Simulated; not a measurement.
# Phonons of EuSe

EuSe (space group Fm3̄m, No. 225); a = 6.105 Å. The plot shows phonons computed with PBEsol+U by density-functional perturbation theory on 4 × 4 × 4 wavevectors (a plane-wave cutoff of 420 eV and 8 × 8 × 8 k-points), at the computed lattice constants.

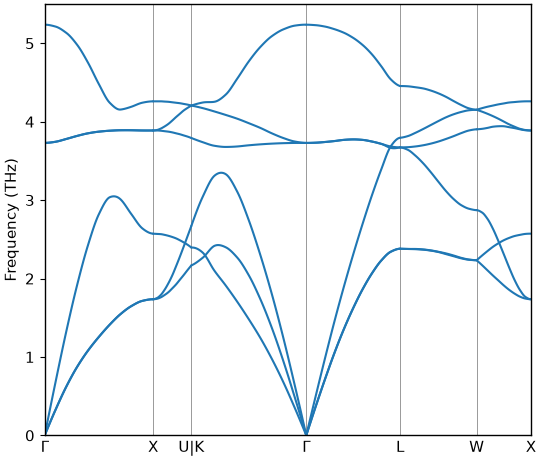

Six branches are drawn, three for each of the two atoms of the primitive cell. The top of the dispersion is 5.24 THz, reached at Γ. The zero-point energy comes to 19.8 meV per atom. Close to Γ the long-range electric field of the longitudinal optical vibrations matters: towards X the highest mode starts at 5.24 THz, while without that field no zone-centre mode would lie above 3.73 THz.

| point | frequencies (THz) |
| --- | --- |
| Γ | 0.00 (3×), 3.73 (2×), 5.24 |
| X | 1.74 (2×), 2.57, 3.89 (2×), 4.26 |
| U, K | 2.17, 2.40, 2.67, 3.79, 4.21 (2×) |
| L | 2.38 (2×), 3.67 (2×), 3.80, 4.45 |
| W | 2.23 (2×), 2.87, 3.90, 4.15 (2×) |

The run is spin-polarised and ferromagnetic; other magnetic orders weren't compared here.

Run time: 6.1 min on 4 threads of Arm Neoverse V2, shared host (DFPT phonons, PBEsol+U, spin-polarised, EuSe, 2 atoms, k-mesh 8×8×8, cutoff 420 eV, q-mesh 4×4×4).
